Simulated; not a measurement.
# Run report: GaH₃ClO₂F, nudged elastic band

System: GaH₃ClO₂F.
Method: RKS PBE0-D4/def2-SVP.

Figures and captions count atoms from 1; the log counts them from 0 in places.

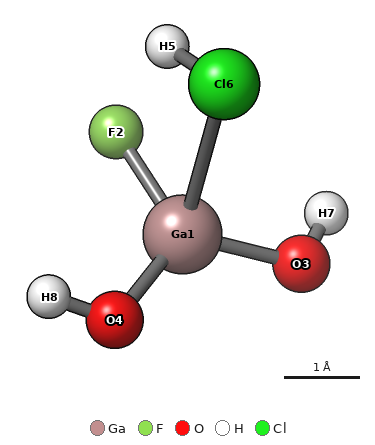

The structure as given in the input (ball-and-stick view, seen at a tilt; atoms are numbered from 1 in the order of the input). Sticks mark near contacts. Bond lengths as drawn: Cl–Ga 2.72 Å, Cl–H 1.29 Å, F–Ga 1.79 Å, Ga–O 1.77 Å and H–O 0.96 Å.

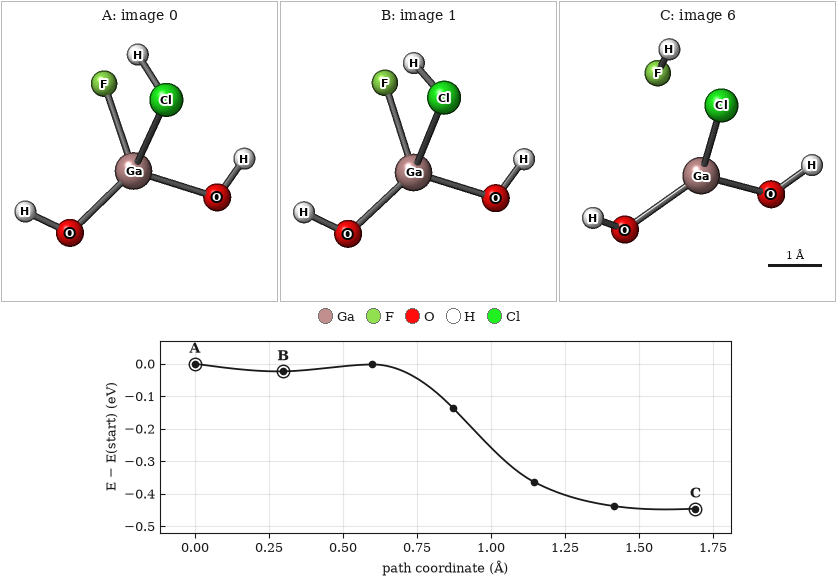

Images of the last band (counted from 0; ball-and-stick, seen at a tilt) above the energy along the path; the line is a cubic interpolation that uses the forces. No image lies above both ends; the end is 0.446 eV below the start. A local maximum stands at image 2, −0.002 eV from the start. The path is 1.69 Å long. The band converged in 8 iterations. The end points carry forces over 0.1 eV/Å, so they aren't fully relaxed minima and the barriers are approximate.

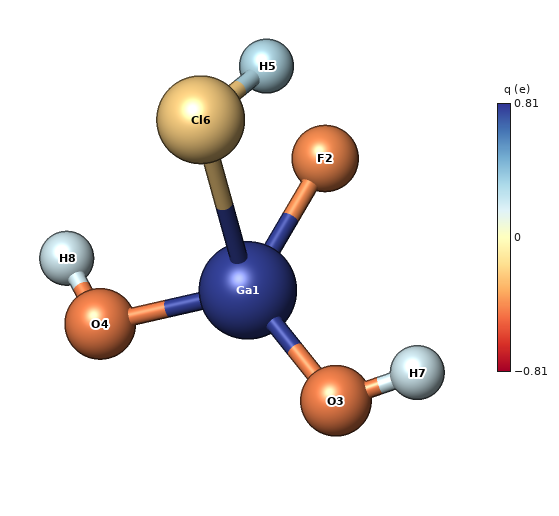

Mulliken charges, as the colour of each atom (ball-and-stick view, seen at a tilt; atoms are numbered from 1 in the order of the input; Mulliken charges depend strongly on the basis). By element: Ga +0.77, F −0.40, O −0.43, H +0.20 to +0.29 and Cl −0.21 e.

The input that produced these results follows, with the program's output.

The input
```yaml
crystal:
  periodic: [false, false, false]
  atoms:
    - {symbol: Ga, position_ang: [-0.530048, 0.040242, 0.132873]}
    - {symbol: F, position_ang: [0.337328, 1.583365, -0.100333]}
    - {symbol: O, position_ang: [-1.496870, -0.575965, -1.210418]}
    - {symbol: O, position_ang: [-0.743654, -0.546830, 1.784727]}
    - {symbol: H, position_ang: [2.009296, 0.478433, -0.509856]}
    - {symbol: Cl, position_ang: [1.979983, -0.815365, -0.489949]}
    - {symbol: H, position_ang: [-1.338225, -0.103481, -2.030568]}
    - {symbol: H, position_ang: [-0.217810, -0.060398, 2.423421]}
basis:
  gaussian: {orbitals: def2-SVP}
hamiltonian: {xc: pbe0, dispersion: d4}
neb:
  images: 5
  climbing: true
  max_iterations: 40
  initial_path: idpp
  final_atoms:
    - {symbol: Ga, position_ang: [-0.327065, -0.347800, 0.084135]}
    - {symbol: F, position_ang: [0.721511, 1.648101, -0.192809]}
    - {symbol: O, position_ang: [-1.544537, -0.296902, -1.193424]}
    - {symbol: O, position_ang: [-0.804563, -0.272590, 1.782172]}
    - {symbol: H, position_ang: [1.527020, 1.205963, -0.389515]}
    - {symbol: Cl, position_ang: [1.684114, -1.071308, -0.410100]}
    - {symbol: H, position_ang: [-1.182360, -0.451012, -2.068398]}
    - {symbol: H, position_ang: [-0.074120, -0.414452, 2.387839]}
```

Launched with:
```bash
dft run in.yaml --threads 8 --pin off --events-out ev --progress --plain --max-ram 19148MiB
```

Log
```
Functional definition: PBE0
  name "PBE0"
  cite "Adamo & Barone, J. Chem. Phys. 110, 6158 (1999) doi:10.1063/1.478522"
  cite "Perdew, Burke & Ernzerhof, Phys. Rev. Lett. 77, 3865 (1996) doi:10.1103/PhysRevLett.77.3865"
  parent pbe
  parameter a = 0.25
  parameter kappa = 0.804
  parameter beta = 0.06672455060314922
  exchange = (1 - a)*pbe_x(kappa = kappa, mu = beta*pi^2/3) + a*exact_x
  correlation = pbe_c(beta = beta)
1087 factors; integrals over basis functions are off by at most 3.6e-4 eV
mean field evaluation 1: about -71719.4078 eV, gradient 7.7e1 eV
mean field evaluation 2: about -71697.2713 eV, gradient 1.3e2 eV
mean field evaluation 4: about -71729.4236 eV, gradient 7.4e0 eV
mean field evaluation 8: about -71729.5217 eV, gradient 5.9e-2 eV
mean field -71729.52166728 eV, -2636.0113012563 hartree, gradient 2.2e-5 eV, S^2 0.000000; 0 other end points of the search recorded, 0 dependent functions left out
the calculation of the forces begins
reference -71729.52169655 eV, -2636.0113023321 hartree; 38, 38 occupied and 69, 69 virtual orbitals, 1087 factors
1089 factors; integrals over basis functions are off by at most 1.3e-3 eV
mean field evaluation 16: about -71720.2668 eV, gradient 7.5e1 eV
mean field -71729.96536854 eV, -2636.0276069772 hartree, gradient 5.9e-5 eV, S^2 0.000000; 0 other end points of the search recorded, 0 dependent functions left out
[... from here on the field's lines of each further geometry are left out, up to the last ...]
WARN: NEB end point (image 0): max|allowed force component| = 2.455e-1 eV/Å (the criterion of neb.relax_end_points is 1.000e-2). That is over neb.f_tol: it is no minimum, so the barrier can be far off. Relax it first
WARN: NEB end point (image 6): max|allowed force component| = 1.551e-1 eV/Å (the criterion of neb.relax_end_points is 1.000e-2). That is over neb.f_tol: it is no minimum, so the barrier can be far off. Relax it first
NEB iter   1: max|band force component| = 2.596e0 eV/Å  barrier→ = 1.0002 eV  barrier← = 1.4458 eV  Δτ_max = 0.2000 Å  (184 SCF iters)
NEB iter   2: max|band force component| = 2.254e0 eV/Å  barrier→ = 0.0828 eV  barrier← = 0.5284 eV  Δτ_max = 0.1964 Å  (157 SCF iters)
NEB iter   3: max|band force component| = 7.713e-1 eV/Å  barrier→ = 0.0304 eV  barrier← = 0.4760 eV  Δτ_max = 0.1953 Å  (149 SCF iters)
NEB iter   4: max|band force component| = 7.214e-1 eV/Å  barrier→ = 0.0026 eV  barrier← = 0.4482 eV  Δτ_max = 0.0479 Å  (140 SCF iters)
NEB iter   5: max|band force component| = 2.548e-1 eV/Å  barrier→ = -0.0002 eV  barrier← = 0.4454 eV  CI = image 2  Δτ_max = 0.0420 Å  (145 SCF iters)
NEB iter   6: max|band force component| = 1.292e-1 eV/Å  barrier→ = -0.0014 eV  barrier← = 0.4442 eV  CI = image 2  Δτ_max = 0.0129 Å  (144 SCF iters)
NEB iter   7: max|band force component| = 7.428e-2 eV/Å  barrier→ = -0.0017 eV  barrier← = 0.4438 eV  CI = image 2  Δτ_max = 0.0081 Å  (145 SCF iters)
the calculation of the forces begins
reference -71729.96453493 eV, -2636.0275763423 hartree; 38, 38 occupied and 69, 69 virtual orbitals, 1089 factors
these checks for a lower state are left out or cut short: stability, starts, cluster_reference, orbital_swaps, neighbouring_geometries, increment
1089 factors; integrals over basis functions are off by at most 1.3e-3 eV
mean field -71729.96846722 eV, -2636.0277208513 hartree, gradient 1.7e-6 eV, S^2 0.000000; 0 other end points of the search recorded, 0 dependent functions left out
the calculation of the forces begins
reference -71729.96849544 eV, -2636.0277218885 hartree; 38, 38 occupied and 69, 69 virtual orbitals, 1089 factors
NEB iter   8: max|band force component| = 3.271e-2 eV/Å  barrier→ = -0.0020 eV  barrier← = 0.4436 eV  CI = image 2  CI's point: of a kind that is not told: the force calls were inconclusive, a negative curvature could not be distinguished from the path's own, the only one lies far off the path, or fixed occupations may fill a level only in part  Δτ_max = 0.0000 Å  (1039 SCF iters)
Total energy: -71729.66959559 eV, -2636.0167375215 hartree
Atom 0 at    -0.438795    -0.073832     0.110982 Å, force    -0.007624    -0.014786     0.002433 eV/Å
Atom 1 at     0.551269     1.485677    -0.152963 Å, force    -0.006864     0.012341     0.001473 eV/Å
Atom 2 at    -1.517704    -0.508424    -1.212553 Å, force     0.002286    -0.001240    -0.000638 eV/Å
Atom 3 at    -0.761141    -0.479159     1.795179 Å, force     0.002399    -0.001233    -0.000653 eV/Å
Atom 4 at     1.592632     0.616563    -0.406352 Å, force     0.015172    -0.014873    -0.003817 eV/Å
Atom 5 at     1.937479    -0.746765    -0.479999 Å, force    -0.008016     0.009214     0.001928 eV/Å
Atom 6 at    -1.246401    -0.168884    -2.071258 Å, force     0.002534     0.005387     0.003991 eV/Å
Atom 7 at    -0.117339    -0.125175     2.416862 Å, force     0.000113     0.005191    -0.004718 eV/Å
Dipole moment:     0.367937     0.214822    -0.094775 e Å
```

The last band as extended XYZ (Å, eV, eV/Å)
```
8
Properties=species:S:1:pos:R:3:forces:R:3 image=0 energy=-71729.66759
Ga   -0.5300    0.0402    0.1329    0.0089   0.0173  -0.0024
F     0.3373    1.5834   -0.1003    0.0612  -0.0714  -0.0146
O    -1.4969   -0.5760   -1.2104   -0.0272  -0.0686   0.1221
O    -0.7437   -0.5468    1.7847   -0.0813  -0.0705  -0.0936
H     2.0093    0.4784   -0.5099   -0.0741   0.2455   0.0162
Cl    1.9800   -0.8154   -0.4899    0.0303  -0.2050  -0.0056
H    -1.3382   -0.1035   -2.0306    0.0087   0.0751  -0.1401
H    -0.2178   -0.0604    2.4234    0.0735   0.0776   0.1180
8
Properties=species:S:1:pos:R:3:forces:R:3 image=1 energy=-71729.69085
Ga   -0.4945   -0.0074    0.1245    0.0030   0.0133  -0.0008
F     0.4516    1.5139   -0.1281   -0.0140  -0.0005   0.0035
O    -1.5032   -0.5567   -1.2130   -0.0053  -0.0098  -0.0033
O    -0.7479   -0.5277    1.7897   -0.0033  -0.0097   0.0056
H     1.7758    0.5356   -0.4519    0.0092   0.0189  -0.0025
Cl    2.0191   -0.7667   -0.5008    0.0018  -0.0258  -0.0001
H    -1.3131   -0.1174   -2.0480    0.0058   0.0069   0.0050
H    -0.1878   -0.0736    2.4274    0.0029   0.0067  -0.0073
8
Properties=species:S:1:pos:R:3:forces:R:3 image=2 energy=-71729.66957
Ga   -0.4388   -0.0738    0.1110   -0.0076  -0.0148   0.0024
F     0.5513    1.4857   -0.1530   -0.0069   0.0123   0.0015
O    -1.5177   -0.5084   -1.2126    0.0023  -0.0012  -0.0006
O    -0.7611   -0.4792    1.7952    0.0024  -0.0012  -0.0007
H     1.5926    0.6166   -0.4064    0.0152  -0.0149  -0.0038
Cl    1.9375   -0.7468   -0.4800   -0.0080   0.0092   0.0019
H    -1.2464   -0.1689   -2.0713    0.0025   0.0054   0.0040
H    -0.1173   -0.1252    2.4169    0.0001   0.0052  -0.0047
8
Properties=species:S:1:pos:R:3:forces:R:3 image=3 energy=-71729.80213
Ga   -0.3721   -0.1913    0.0952    0.2258  -0.4379  -0.0517
F     0.6560    1.4757   -0.1789    0.3842  -0.0402  -0.0964
O    -1.5239   -0.4830   -1.2066   -0.0158   0.0969   0.0249
O    -0.7703   -0.4540    1.7920   -0.0255   0.0968  -0.0169
H     1.4821    0.7688   -0.3797   -0.3942   0.5561   0.0938
Cl    1.8769   -0.7991   -0.4638   -0.2287  -0.1989   0.0591
H    -1.2386   -0.1804   -2.0742    0.0267  -0.0363  -0.0092
H    -0.1100   -0.1367    2.4158    0.0275  -0.0365  -0.0036
8
Properties=species:S:1:pos:R:3:forces:R:3 image=4 energy=-71730.03004
Ga   -0.3195   -0.3152    0.0829    0.0688  -0.2553  -0.0140
F     0.6877    1.5278   -0.1859    0.0695   0.1005  -0.0203
O    -1.5319   -0.4458   -1.1933    0.0096   0.0881   0.0236
O    -0.7847   -0.4176    1.7825   -0.0081   0.0853  -0.0246
H     1.4534    0.9432   -0.3737   -0.0530   0.3295   0.0118
Cl    1.8090   -0.8988   -0.4462   -0.1357  -0.2072   0.0351
H    -1.2190   -0.2182   -2.0743    0.0250  -0.0709   0.0024
H    -0.0949   -0.1753    2.4080    0.0238  -0.0700  -0.0141
8
Properties=species:S:1:pos:R:3:forces:R:3 image=5 energy=-71730.10551
Ga   -0.3114   -0.3540    0.0820   -0.0191  -0.0158   0.0029
F     0.6614    1.6006   -0.1812    0.0031   0.0300  -0.0006
O    -1.5375   -0.3940   -1.1873    0.0022   0.0350   0.0069
O    -0.7912   -0.3670    1.7812    0.0127   0.0354  -0.0137
H     1.4553    1.1102   -0.3765    0.0081   0.0688  -0.0028
Cl    1.7654   -0.9496   -0.4353   -0.0243  -0.0442   0.0077
H    -1.1860   -0.3424   -2.0813    0.0118  -0.0545  -0.0047
H    -0.0559   -0.3038    2.3984    0.0054  -0.0547   0.0043
8
Properties=species:S:1:pos:R:3:forces:R:3 image=6 energy=-71730.11318
Ga   -0.3146   -0.3595    0.0826   -0.0468   0.1348   0.0105
F     0.6637    1.6733   -0.1831   -0.0989  -0.0511   0.0253
O    -1.5371   -0.3416   -1.1911   -0.0488   0.0260   0.1207
O    -0.7892   -0.3127    1.7825   -0.1001   0.0239  -0.0836
H     1.4834    1.2606   -0.3852    0.0660  -0.0869  -0.0158
Cl    1.7188   -1.0097   -0.4225    0.0776   0.0303  -0.0198
H    -1.1725   -0.4769   -2.0682    0.0413  -0.0399  -0.1551
H    -0.0524   -0.4336    2.3850    0.1098  -0.0372   0.1178
```

Results in brief

| quantity | value |
| --- | --- |
| outcome | converged |
| highest image above the start | −0.002 eV |
| highest image above the end | 0.444 eV |
| dipole moment (one image of the band) | 2.10 D |
| hardware | 8 threads of Intel Xeon, 31 GiB of memory available, shared host |
| wall time | 41 s (CPU time 4.3 min) |
| peak memory | 0.52 GiB |
